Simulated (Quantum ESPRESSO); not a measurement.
System: Ta (Im-3m), space group Im-3m.

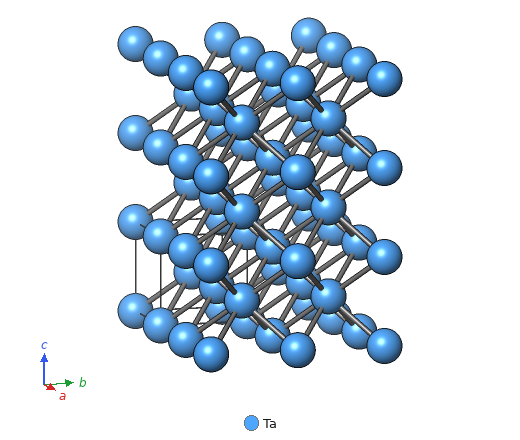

The structure (tantalum blue). 3×2×3 conventional cells are drawn. Some periodic images of atoms are drawn too.

The structure is cubic, space group Im-3m (No. 229). Conventional cell: a = 3.317 Å, b = 3.317 Å, c = 3.317 Å, α = 90.00°, β = 90.00°, γ = 90.00°. Nearest to Ta lie 8 Ta at 2.87 Å.

```cif
data_structure
_symmetry_space_group_name_H-M 'P 1'
_symmetry_Int_Tables_number 1
_cell_length_a 2.8726
_cell_length_b 2.8726
_cell_length_c 2.8726
_cell_angle_alpha 109.471
_cell_angle_beta 109.471
_cell_angle_gamma 109.471
_cell_volume 18.25
loop_
_atom_site_label
_atom_site_type_symbol
_atom_site_fract_x
_atom_site_fract_y
_atom_site_fract_z
_atom_site_occupancy
Ta1 Ta 0.00000 0.00000 0.00000 1
```

Computed with Quantum ESPRESSO 7.5: DFT PBE, scalar-relativistic, plane waves, PseudoDojo 0.4.1 norm-conserving pseudopotentials. Run with cutoff 789.1 eV, cold occupations, smearing width 0.2721 eV, n Wannier 9, projections Ta: s;p;d, frozen window top 2.5 eV over the Fermi level, coarse k mesh 8×8×8, 4×4×4 q-mesh, 12×12×12 k-mesh, fine q mesh 10×10×10, fine mesh 20×20×20, delta width 0.15 eV, window 0.61 eV. The last refinement of the mesh moved the resistivity by 9 %, so it is not converged, and no rank of the meshes against a measured value means much. Spin–orbit coupling is left out, though Ta is heavy. The q mesh of ph.x (4×4×4), the k mesh and smearing of the ground state (12×12×12) and EPW's coarse k mesh (8×8×8) were not varied.

**Question.** What does the calculation give for the a2F against phonon energy?

λ = 2∫α²F(ω)/ω dω weights soft modes most: the lower half of the spectrum holds 19 % of the area but 31 % of λ. The coupling constant from the curve is λ = 1.2; modes below 12.1 meV give half. Distinct peaks of the a2F stand at 10.35 and 15.77 meV; the one at 15.8 meV is strongest.

The a2F has structure finer than the step of the table below, so its rows give means over 1 meV, whole bins alone (the curve runs from 0.044 to 21.7 meV). Peaks (meV: height): 10.4: 0.757, 15.8: 1.40.

Table of a2F by phonon energy; means over each step:

| phonon energy (meV) | a2F |
| --- | --- |
| 1 | 2.1e-4 |
| 2 | 0.00978 |
| 3 | 0.0316 |
| 4 | 0.0470 |
| 5 | 0.0625 |
| 6 | 0.147 |
| 7 | 0.138 |
| 8 | 0.275 |
| 9 | 0.414 |
| 10 | 0.667 |
| 11 | 0.486 |
| 12 | 0.391 |
| 13 | 0.483 |
| 14 | 0.396 |
| 15 | 0.734 |
| 16 | 1.36 |
| 17 | 0.974 |
| 18 | 0.230 |
| 19 | 0.0903 |
| 20 | 0.0209 |
| 21 | 2.0e-4 |

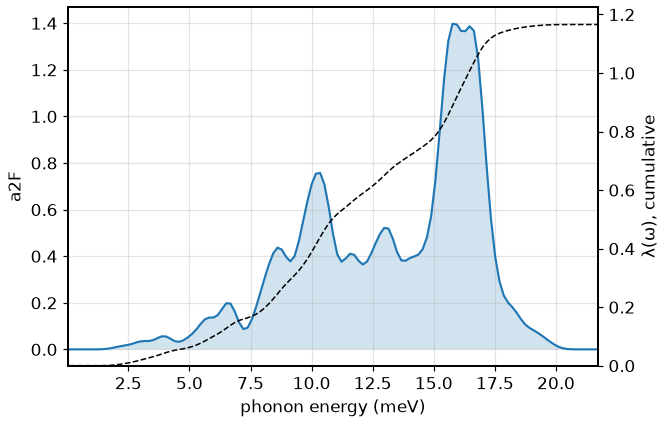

A2F against phonon energy. The dashed line is the running λ.

Wall times in the study that this comes from, which may hold more runs than are used here (PBE, Ta, 1 atom, cutoff 789.1 eV), all on 8 MPI ranks of Arm Neoverse N1, shared host:

| program | run | k-mesh | q-mesh | fine q-mesh | dense mesh | runs | wall time |
| --- | --- | --- | --- | --- | --- | --- | --- |
| Quantum ESPRESSO's pw.x | cell relaxation | 12×12×12 | – | – | – | 1 | 11 s |
| Quantum ESPRESSO's pw.x | SCF | 12×12×12 | – | – | – | 1 | 3.8 s |
| Quantum ESPRESSO's ph.x | phonons by linear response | 12×12×12 | 4×4×4 | – | – | 1 | 14 min |
| Quantum ESPRESSO's pw.x | bands at fixed density | – | – | – | – | 1 | 6.7 s |
| Quantum ESPRESSO's pw.x | states at fixed density | 8×8×8 | – | – | – | 1 | 49 s |
| Quantum ESPRESSO's epw.x | Wannier functions and couplings on the coarse meshes | 8×8×8 | 4×4×4 | – | – | 1 | 11 min |
| Quantum ESPRESSO's epw.x | Eliashberg function and coupling | 8×8×8 | 4×4×4 | 10×10×10 | 20×20×20 | 1 | 5.5 min |
| Quantum ESPRESSO's epw.x | resistivity from the Boltzmann equation | 8×8×8 | 4×4×4 | 12×12×12 | 24×24×24 | 1 | 7 min |
| Quantum ESPRESSO's epw.x | resistivity from the Boltzmann equation | 8×8×8 | 4×4×4 | 16×16×16 | 32×32×32 | 1 | 20 min |
| Quantum ESPRESSO's epw.x | Eliashberg function and coupling | 8×8×8 | 4×4×4 | 16×16×16 | 32×32×32 | 2 | 11 to 17 min each |

Each time is that of one step. Some steps read the files of earlier runs, which need not all be listed here.

[The logs of pw.x and epw.x are selected lines.]

[Logs are printed without paths, hosts, clocks, repeated set-up lines and the standing remarks that a program may print on its own settings, such as how far it seeks lower states.]

[Hosts, paths, dates, database ids (printed as entryN), source tags and the programs' standing remarks are cut or masked in the printed files.]
